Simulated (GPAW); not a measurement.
# A GW chain in GPAW: Diamond (Fd-3m, 2 atoms a cell), part 2 of 2

Wanted: ground state, empty states, screening and self-energy for Diamond (Fd-3m, 2 atoms a cell).

GPAW 26.7.0; LDA and many-body steps on it, plane waves. Known limits of the many-body steps: not at the basis limit.

So far. Step 3 (Bands along the symmetry lines): The gap is 4.102 eV, −0.024 eV from the run before at this level. Step 4 (Empty states on the mesh, 8×8×8 mesh, 69 bands): On this mesh the gap is 4.102 eV.

## 5. Screening and self-energy, 8×8×8 mesh, 59 bands, screening to 175 eV

G0W0 replaces the xc potential by the self-energy, built once from these orbitals. Only a window of levels is corrected, while the sums run over the empty bands that the input names.

This step: G0W0 on LDA, plane waves, PAW.

run.py

```python
import json
import numpy as np
from gpaw.mpi import world
from gpaw.response.g0w0 import G0W0

gw = G0W0('full.gpw',
    filename='gw',
    kpts=[0, 12],
    bands=(2, 6),
    ecut=175,
    nbands=59,
    integrate_gamma='WS',
    ppa=True)
gw.calculate()
res = {mode: {k: v for k, v in r.items() if k != 'sigma_eskwn'}
       for mode, r in gw.all_results.items()}

if world.rank == 0:
    with open('result.json', 'w') as f:
        json.dump(res, f, default=lambda x: x.tolist())
```

Run with:

```console
$ mpirun -n 4 gpaw python run.py
```

Numbers of over 12 decimals in the logs are rounded to 6 here.

Log:

```text
Using integrator: PointIntegrator
FrequencyGridDescriptor(from 0.000+0.000j to 0.000+27.211j eV, 2 points)
Nonperiodic BCs:  [False False False]
Using integrator: PointIntegrator
FrequencyGridDescriptor(from 0.000+0.000j to 0.000+27.211j eV, 2 points)
Nonperiodic BCs:  [False False False]
  ___  _ _ _
 |   || | | |
 | | || | | |
 |__ ||_____|
 |___|

BZ k-points: Symmetries present (total): 24

  [... matrices ...]
512 k-points: 8 x 8 x 8 Monkhorst-Pack grid + [1/16,1/16,1/16]
29 k-points in the irreducible part of the Brillouin zone
       k-points in crystal coordinates                weights
   0:     0.00000000    0.00000000    0.00000000          1/512
   1:     0.12500000    0.12500000    0.00000000          6/512
   2:     0.12500000    0.12500000    0.12500000          8/512
   3:     0.25000000    0.12500000    0.12500000         12/512
   4:     0.25000000    0.25000000    0.00000000          6/512
   5:     0.25000000    0.25000000    0.12500000         24/512
   6:     0.25000000    0.25000000    0.25000000          8/512
   7:     0.37500000    0.25000000   -0.37500000         24/512
   8:     0.37500000    0.25000000    0.12500000         24/512
   9:     0.37500000    0.25000000    0.25000000         24/512
          ...
  28:     0.50000000    0.50000000    0.50000000          4/512

Distributing spins, k-points and bands (1 x 2 x 4) over 4 processes
Number of blocks: 1

Quasi particle states:
k-points (IBZ indices): [0, 12]
Band range: (2, 6)
  [... matrices ...]
Computational parameters:
Plane wave cut-off: 175 eV
Number of bands: 59
Coulomb cutoff: None
Broadening: 0.1 eV

fxc modes: GW
Kernel: RPA
Using Godby-Needs plasmon-pole approximation:
  Fitting energy: i*E0, E0 = 1.000 Hartree
Summing all q:

Calculating screened Coulomb potential
No Coulomb truncation
FrequencyGridDescriptor(from 0.000+0.000j to 0.000+27.211j eV, 2 points)
Removing empty qpoint cache files...

Calculating chi0 body with:
    Ground state adapter containing:
    Number of spins: 1
    Number of kpoints: 512
    Number of irreducible kpoints: 29
    Number of completely occupied states: 4
    Number of partially occupied states: 4
    Occupied states memory: 0.205994 M / cpu

    Linear response parametrization:
    q_c: [0.0, 0.0, 0.0]
    Number of frequency points: 2
    Planewave cutoff: 175.0
    Number of bands: 59
    Number of planewaves: 59
    Broadening (eta): 1e-06
    comm.size: 4
    kncomm.size: 4
    blockcomm.size: 1

    Memory estimate of potentially large arrays:
        chi0_wGG: 0.106232 M / cpu
Integrating chi0 body.

Symmetries of q_c:
    Direct symmetries (Uq -> q): 24
    Indirect symmetries (TUq -> q): 24
In total 48 allowed symmetries.

  [... matrices ...]
29 groups of equivalent kpoints. 94.3359375% reduction.

Integral kind: response function
Integrating chi0 head and wings.

Symmetries of q_c:
    Direct symmetries (Uq -> q): 24
    Indirect symmetries (TUq -> q): 24
In total 48 allowed symmetries.

  [... matrices ...]
29 groups of equivalent kpoints. 94.3359375% reduction.

Integral kind: response function wings

Calculating chi0 body with:
    Ground state adapter containing:
    Number of spins: 1
    Number of kpoints: 512
    Number of irreducible kpoints: 29
    Number of completely occupied states: 4
    Number of partially occupied states: 4
    Occupied states memory: 0.205994 M / cpu

[... the further q-points ...]

Results:
f:      Occupation numbers
eps:     KS-eigenvalues [eV]
vxc:     KS vxc [eV]
exx:     Exact exchange [eV]
sigma:   Self-energies [eV]
dsigma:  Self-energy derivatives
Z:       Renormalization factors
qp:      QP-energies [eV]

k-point 0 (0): (0.000, 0.000, 0.000)                GW
band       f     eps     vxc     exx   sigma  dsigma       Z      qp
                                                                   GW
   2   1.000  11.806 -18.019 -20.027   1.552  -0.205   0.830  11.428
   3   1.000  11.806 -18.019 -20.027   1.552  -0.205   0.830  11.428
   4   0.000  17.354 -16.713 -10.346  -4.735  -0.204   0.830  18.709
   5   0.000  17.354 -16.713 -10.346  -4.735  -0.204   0.830  18.709

k-point 1 (12): (0.375, 0.375, 0.000)                GW
band       f     eps     vxc     exx   sigma  dsigma       Z      qp
                                                                   GW
   2   1.000   6.070 -16.798 -21.028   3.261  -0.232   0.812   5.283
   3   1.000   6.070 -16.798 -21.028   3.261  -0.232   0.812   5.283
   4   0.000  15.908 -15.366  -9.666  -4.633  -0.189   0.841  16.806
   5   0.000  18.459 -14.392  -8.153  -5.159  -0.187   0.843  19.369
```

Elapsed: 48 s, on 4 MPI ranks of Arm Neoverse V1, shared host; peak memory 0.8 GiB.

This step gave:

```yaml
g0w0_gap_on_the_points_computed: 5.377 eV
least_direct_g0w0_gap_on_the_computed_points: 7.281 eV
z_at_the_valence_top: 0.8298
z_at_the_conduction_bottom: 0.8411
starting_gap_on_the_mesh: 4.102 eV
k_of_the_valence_top: 0, 0, 0
k_of_the_conduction_bottom: 0.375, 0.375, 0
```

The gap on the mesh goes from 4.10 eV to 5.38 eV, a correction of +1.28 eV. The start differs from the 4.13 eV found before because the two sample other k points.

Limits: finite bands, cutoff and mesh. v1 is the top filled band, c1 the lowest empty one. The levels before and after the correction (eV, zero at the valence-band top of each column):

|  | conduction bottom | valence top |
| --- | --- | --- |
| Kohn-Sham | 4.10 | 0.00 |
| G0W0 | 5.38 | 0.00 |

```
                           level  energy (eV)
Kohn-Sham                Γ v2-v1        0.000
Kohn-Sham                Γ c1-c2        5.548
Kohn-Sham  (0.375 0.375 0) v2-v1       -5.736
Kohn-Sham     (0.375 0.375 0) c1        4.102
Kohn-Sham     (0.375 0.375 0) c2        6.653
     G0W0                Γ v2-v1        0.000
     G0W0                Γ c1-c2        7.281
     G0W0  (0.375 0.375 0) v2-v1       -6.145
     G0W0     (0.375 0.375 0) c1        5.377
     G0W0     (0.375 0.375 0) c2        7.941
```

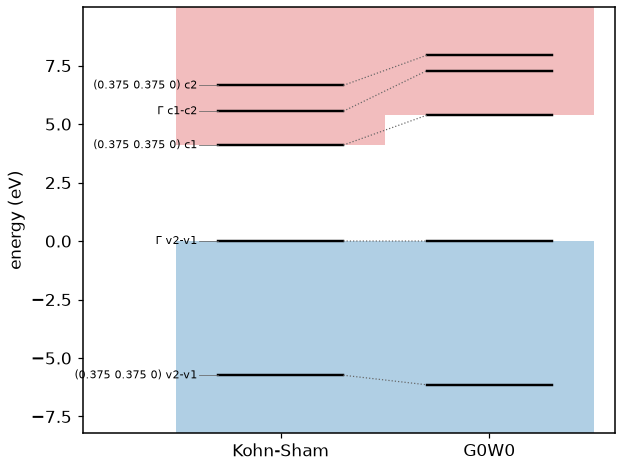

Levels before and after the correction. Shaded: valence and conduction bands.

## 6. Where the time went

Times are wall times on 4 MPI ranks of Arm Neoverse V1, shared host, good to a factor of about two.

| step | time | share | memory (GiB) |
| --- | --- | --- | --- |
| ground state | 4.7 s | 8 % | 0.56 |
| bands along the symmetry lines | 3.9 s | 6 % | 0.45 |
| empty states on the mesh | 4.3 s | 7 % | 0.63 |
| screening and self-energy | 48 s | 79 % | 0.8 |

## 7. Results

```yaml
lda_gap: 4.10 eV, indirect
g0w0_gap_on_the_mesh: 5.38 eV
gw_settings: 8×8×8 mesh, 59 bands, screening to 175 eV, Godby-Needs plasmon pole
known_limits: not at the basis limit
```

G0W0 moves the gap on the mesh from 4.10 eV to 5.38 eV (+1.28 eV), with Z of 0.83 and 0.84 at the edges. Only 2 of the mesh's irreducible points were corrected, so a valley elsewhere could overtake. The dearest step here is «screening and self-energy». Against experiment, by G0W0@LDA: the gap of 5.38 eV lies −0.09 eV from the measured 5.47 eV (kind not stated, quoted 2024); the gap of 5.38 eV lies −0.12 eV from the measured 5.5 eV (kind not stated, quoted 2019). The calculation has static nuclei and no excitons; a measured gap holds zero-point and thermal motion, which mostly lowers it. Bands and cutoff are finite, so the gap is not at the basis limit. The miss can reach some tenths of an eV and take either sign; the mesh is an error of its own. These stock PAW sets were not made for GW. In the G0W0 run levels were corrected at 2 k points alone, so a gap called «on the mesh» is the least over those, and an edge elsewhere would be missed.

[Paths, hosts, dates, memory and timing lines, banners, echoed tables and standing remarks are left out of the program output.]

[Logs are printed without paths, hosts, clocks, repeated set-up lines and the standing remarks that a program may print on its own settings, such as how far it seeks lower states.]

[Runs of the session that timed out or met a known fault of the program may be left out.]

[Hosts, paths, dates, database ids (printed as entryN), source tags and the programs' standing remarks are cut or masked in the printed files.]
